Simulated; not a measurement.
# Bands by layer and vacuum level of the (100) face of rock-salt GeSe (8-atom slab), part 3 of 3

Wanted: the bands by layer, the work function or ionisation potential, and valence spectra of the (100) face of rock-salt GeSe (8-atom slab).

DFT, PBEsol, plane-wave PAW, default files, scalar-relativistic.

So far, gap on the k-mesh (eV): step 3 (relaxing the atoms) 0.806; step 4 (layer-resolved bands, DOS and potential) 0.499.

**5. Core holes**

System of this step: GeSe. The cell holds 16 atoms: 8 Ge and 8 Se. Its edges and angles: a = 7.944 Å, b = 5.617 Å, c = 24.425 Å, α = 90.0°, β = 90.0°, γ = 135.0°. It derives from GeSe. How the cell was made: stoichiometric; both faces alike. Regions: L1, 4 atoms (2 Ge and 2 Se); L2, 4 atoms (2 Ge and 2 Se); L3, 4 atoms (2 Ge and 2 Se); rest, 4 atoms (2 Ge and 2 Se). Vacuum lies along c.

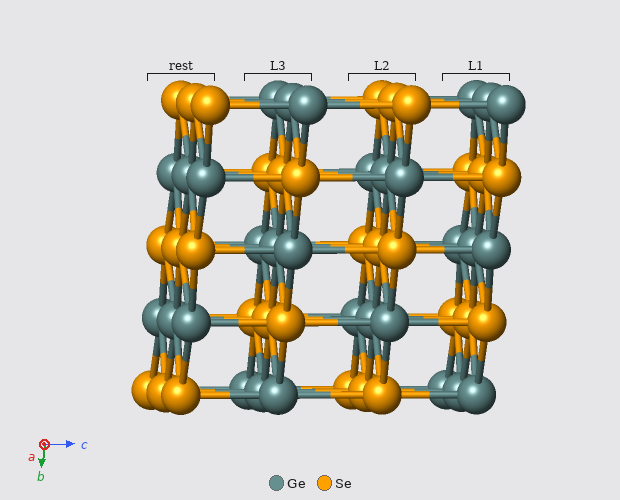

The cell of this step (germanium teal, selenium orange). 1×2×1 cells are drawn. Some periodic images of atoms are drawn too.

XPS shifts tell sites apart. Each chosen atom gets a core hole in a self-consistent pass of its own, in a cell repeated 2×1×1 to part the hole from its images.

Input file input.yaml:

```yaml
crystal:
  lattice:
    - [7.943506497, 0.0, 0.0]
    - [-3.9717532485, 3.9717532485, 0.0]
    - [0.0, 0.0, 24.4253609656]
  atoms:
    - { symbol: Ge, position: [0.5, 1.0, 0.6620994861] }
    - { symbol: Ge, position: [1.0, 1.0, 0.6620994861] }
    - { symbol: Se, position: [0.5, 0.5, 0.6653913534] }
    - { symbol: Se, position: [1.0, 0.5, 0.6653913534] }
    - { symbol: Ge, position: [0.5, 0.5, 0.557490525] }
    - { symbol: Ge, position: [1.0, 0.5, 0.557490525] }
    - { symbol: Se, position: [0.5, 1.0, 0.557490525] }
    - { symbol: Se, position: [1.0, 1.0, 0.557490525] }
    - { symbol: Ge, position: [0.5, 1.0, 0.442509475] }
    - { symbol: Ge, position: [1.0, 1.0, 0.442509475] }
    - { symbol: Se, position: [0.5, 0.5, 0.442509475] }
    - { symbol: Se, position: [1.0, 0.5, 0.442509475] }
    - { symbol: Ge, position: [0.5, 0.5, 0.3379005139] }
    - { symbol: Ge, position: [1.0, 0.5, 0.3379005139] }
    - { symbol: Se, position: [0.5, 1.0, 0.3346086466] }
    - { symbol: Se, position: [1.0, 1.0, 0.3346086466] }
kpoints:
  mp_grid: { grid: [10, 10, 1] }
scf:
  occupations: { method: fermi_dirac, width: 0.05 }
  n_extra_bands: 8
hamiltonian:
  xc: pbesol
  pseudopotentials: { kind: paw }
output:
  forces: true
  write_potential: true
  volumetric_format: []
  core_levels:
    shells: { Se: "3d", Ge: "3d" }
    counted_from: conduction_bottom
    add_spin: false
```

Started as:

```sh
dft run input.yaml --threads 4 --pin off --max-ram 14336MiB --backend cpu --events-out ev --progress --plain --runs-dir out
```

Numbers of over 12 decimals in the logs are rounded to 6 here.

Log:

```text
[...]
Crystal: 16 atoms, lattice volume = 770.612 Å³
Basis set: ecut = 420 eV, 15029 PW (Γ), exchange–correlation on 108×80×360 points (8 copies of the dense FFT grid, shifted against one another)
Bands: 128, of which v1, the nominal top of the filled ones, is band 120 counted from 1 (119 counted from 0)
Symmetry: 32 space group operations
[...]
k-points: 21 of 100
[...]
SCF iter   1: F=—  HF=-77424.431466 eV  |F-HF|=—  |Δ(HF+E_count)|=         —  Δρ=1.57e-3  dr2=4.33e-2  ethr=1.77e-3  ⟨swp⟩=8.1  Hψ=10812  notcnv=0
[...]
SCF iter   8: F=-77424.414690 eV  HF=-77424.414690 eV  |F-HF|=2.25e-8  |Δ(HF+E_count)|=   3.93e-7  Δρ=1.94e-6  dr2=3.26e-8  ethr=4.17e-11  ⟨swp⟩=13.8  Hψ=24910  notcnv=0
SCF 1 converged in 8 iterations: F = -77424.414690 eV  dr2 = 3.26e-8
[...]
── core hole 1/4: 3d of Ge 0 ──
── 3d of Ge 0: 29.972 eV over the cell without the hole, in 11 iterations ──
── core hole 2/4: 3d of Se 2 ──
── 3d of Se 2: 54.199 eV over the cell without the hole, in 10 iterations ──
── core hole 3/4: 3d of Ge 4 ──
── 3d of Ge 4: 29.948 eV over the cell without the hole, in 11 iterations ──
── core hole 4/4: 3d of Se 6 ──
── 3d of Se 6: 54.652 eV over the cell without the hole, in 9 iterations ──
SCF converged after 8 iterations
Free energy (F): -77424.414690 eV
[...]
Internal energy: -77424.414621 eV  (E = F + TS)
E sigma→0 (E₀):  -77424.414655 eV
Entropy (-TS):   -0.000068 eV (-0.004 meV/atom)
Fermi energy:    2.124913 eV
[...]
--- Forces (eV/Å), atoms counted from 1 ---
  atom   1  Ge     0.00000000    -0.00000000     0.00037155
  atom   2  Ge     0.00000000    -0.00000000     0.00037155
  atom   3  Se     0.00000000     0.00000000    -0.00051095
  atom   4  Se     0.00000000     0.00000000    -0.00051095
  atom   5  Ge    -0.00000000    -0.00000000     0.58752443
  atom   6  Ge    -0.00000000     0.00000000     0.58752443
  atom   7  Se     0.00000000     0.00000000     0.03728886
  atom   8  Se     0.00000000     0.00000000     0.03728886
  atom   9  Ge     0.00000000     0.00000000    -0.58752443
  atom  10  Ge     0.00000000    -0.00000000    -0.58752443
  atom  11  Se     0.00000000     0.00000000    -0.03728886
  atom  12  Se     0.00000000     0.00000000    -0.03728886
  atom  13  Ge    -0.00000000     0.00000000    -0.00037155
  atom  14  Ge    -0.00000000     0.00000000    -0.00037155
  atom  15  Se    -0.00000000     0.00000000     0.00051095
  atom  16  Se     0.00000000     0.00000000     0.00051095
  max |Σ_I F_I| component: 7.50e-17 eV/Å
--- Band table (eV; the first three rows and the last of 21) ---
  k-point 0: bands = [... 116 lower, 0.2841, 0.3960, 0.3960, 0.9757, 3.2779, 4.2757, 4.2757, 4.4512, ... 4 higher]
  k-point 1: bands = [... 116 lower, 0.2500, 0.3576, 0.3576, 1.0401, 3.1712, 4.1788, 4.1788, 4.4978, ... 4 higher]
  k-point 2: bands = [... 116 lower, 0.2847, 0.4544, 0.5547, 1.2095, 2.9324, 3.9535, 3.9535, 4.3942, ... 4 higher]
  k-point 20: bands = [... 116 lower, 1.1499, 1.1499, 1.5068, 1.5068, 2.9104, 2.9104, 3.0514, 3.0514, ... 4 higher]
--- Core levels from the conduction bottom, as differences alone (as output.core_levels.counted_from types it; a hole's nearest image at 5.6 Å) ---
  the holes have no spin, as output.core_levels.add_spin types it
  atom         alike  shell      binding/eV   shift/eV difference/eV images/eV   SCF
  Ge 0             4     3d               –     +0.000        29.972         –    11
  Se 2             4     3d               –     +0.000        54.199         –    10
  Ge 4             4     3d               –     -0.024        29.948         –    11
  Se 6             4     3d               –     +0.452        54.652         –     9
  the dataset of Ge with a 3d hole: scattering error 0.012 eV; free atom: scalar-relativistic, large and small components
  the two lines of Ge's 3d: 3d3/2 +0.329 eV and 3d5/2 -0.219 eV off its levels, 2 : 3 in strength
  the dataset of Se with a 3d hole: scattering error 0.004 eV; free atom: scalar-relativistic, large and small components
  the two lines of Se's 3d: 3d3/2 +0.507 eV and 3d5/2 -0.338 eV off its levels, 2 : 3 in strength
```

Wall time 7.8 min (4 threads of Arm Neoverse V1, shared host); peak memory 3.4 GiB.

This step gave:

- free energy: -77424.4147 eV
- Fermi energy: 2.125 eV
- symmetry operations: 32
- gap on the k-mesh: 0.8065 eV
- ionisation potential, upper face: 4.598 eV
- upper vacuum level less the lowest empty level (Kohn–Sham affinity): 3.792 eV
- ionisation potential, lower face: 4.598 eV

Levels are total-energy differences with one electron taken from the core. The electron stays in the lowest empty state, so these are excitation energies, not binding energies. The hole's nearest image is 5.6 Å away, and the holes carry no spin, so absolute levels are rough.

| atom | region | shell | level (eV) | shift (eV) | j lines (eV) | doubts |
| --- | --- | --- | --- | --- | --- | --- |
| Ge1 | layer 1 | 3d | 29.97 | +0.02 | 30.30 / 29.75 | - |
| Se3 | layer 1 | 3d | 54.20 | -0.45 | 54.71 / 53.86 | - |
| Ge5 | layer 2 | 3d | 29.95 | +0.00 | 30.28 / 29.73 | - |
| Se7 | layer 2 | 3d | 54.65 | +0.00 | 55.16 / 54.31 | - |

Levels of p, d and f shells are means over their two j lines, weighted by degeneracy; the splitting comes from the atom's own solve. Shifts count from the last listed atom of each element. With the electron kept in the cell, its attraction to the hole differs by site and enters these shifts.

The Ge 3d lines of the listed atoms alone (other atoms of the cell aren't counted), as Gaussians 0.5 eV wide, no depth weighting. Intensity against Ge 3d level; read off at these points:

| Ge 3d level (eV) | intensity (%) |
| --- | --- |
| 28.75 | 0.00191 |
| 29.00 | 0.229 |
| 29.25 | 6.84 |
| 29.50 | 51.5 |
| 29.75 | 99.9 |
| 30.00 | 72.1 |
| 30.25 | 69.4 |
| 30.50 | 39.9 |
| 30.75 | 6.21 |
| 31.00 | 0.244 |
| 31.25 | 0.00240 |

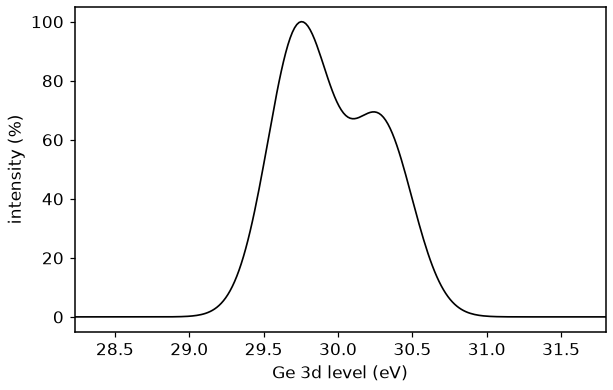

Intensity, plotted against Ge 3d level.

The intensity has structure finer than the step of the table below, so its rows give means over 0.2 eV, whole bins alone (the curve runs from 52.4 to 56.7 eV). Peaks (eV: height): 53.85: 99.3, 54.32: 100, 54.70: 67.2, 55.17: 66.2.

The Se 3d lines of the listed atoms alone (other atoms of the cell aren't counted), as Gaussians 0.3 eV wide, no depth weighting. The intensity by Se 3d level; means over each step:

| Se 3d level (eV) | intensity (%) |
| --- | --- |
| 53.2 | 8.9e-4 |
| 53.4 | 0.372 |
| 53.6 | 16.0 |
| 53.8 | 81.7 |
| 54.0 | 63.0 |
| 54.2 | 69.9 |
| 54.4 | 80.3 |
| 54.6 | 56.6 |
| 54.8 | 50.5 |
| 55.0 | 38.7 |
| 55.2 | 57.4 |
| 55.4 | 13.8 |
| 55.6 | 0.398 |
| 55.8 | 0.00120 |

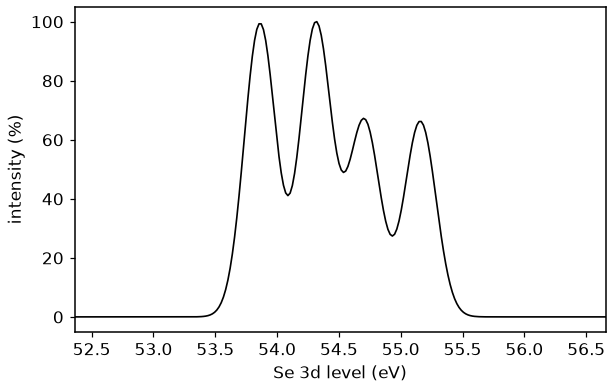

Intensity, plotted against Se 3d level.

**6. What came out**

```
ionisation potential                                            : 4.46 eV
electron affinity (Kohn–Sham)                                   : 3.98 eV
Ge core shifts among the listed atoms, from the last listed one : +0.00 to +0.02 eV
Se core shifts among the listed atoms, from the last listed one : -0.45 to +0.00 eV
```

In words: The valence top of the (100) face of rock-salt GeSe (8-atom slab) lies 4.46 eV below the vacuum and the lowest empty level 3.98 eV. The gap on the path is direct at a point between Γ and (0,½). These regions are too coarse for a count of the upper face's surface states. Core shifts: Ge +0.00 to +0.02 eV; Se -0.45 to +0.00 eV. Among the sites run, the most bound Se 3d level is that of Se7 (layer 2), bonded to 6 Ge; the least bound, 0.45 eV shallower, that of Se3 (layer 1), bonded to 5 Ge. These are excitation energies with the electron kept in the cell, so its attraction to the hole, which differs by site, enters the order. At 21.2 eV the valence spectrum has its highest listed peaks within 10.8 eV at 0.8 eV (Se 4p), 2.1 eV (Se 4p), 2.8 eV (Se 4p), 3.2 eV (Se 4p) and 5.1 eV (Se 4p). At 1486.7 eV the valence spectrum has its highest listed peaks within 13 eV at 2.1 eV (Se 4p), 2.8 eV (Se 4p), 3.3 eV (Se 4p), 8.4 eV (Ge 4s) and 12.9 eV (Se 4s), and the deeper Ge 3d line at 24.8 eV is higher still (without the spin–orbit splitting that a measurement shows). The shell named is the one with most of the intensity, cross sections included, not always the one with most states there. In the main run, from 1486.7 eV towards hard X-rays the Se 4s share grows by 28 points, as its cross section falls more slowly with photon energy than those of the shells it gains on. The structure comes from a computed Materials Project entry, not from a measurement. Where the k-mesh misses a band edge that the path finds, ionisation potential and affinity are moved to the path's edges (step: bands). Semilocal functionals put filled localised shells such as Ge 3d too near the top of the filled states. The slab's own atoms span 8.1 Å, so bulk bands appear as a few quantum-well levels, and states of the two faces can mix. The affinity uses the Kohn–Sham gap, which is too small, so the true affinity is lower and the true ionisation potential usually higher.

[Logs are printed without paths, hosts, clocks, repeated set-up lines and the standing remarks that a program may print on its own settings, such as how far it seeks lower states.]

[Hosts, paths, dates, database ids (printed as entryN), source tags and the programs' standing remarks are cut or masked in the printed files.]

[Maps of the electrostatic potential energy from the program leave out the sawtooth potential of an applied field or a dipole correction, so their vacuum need not be flat; work functions include it.]
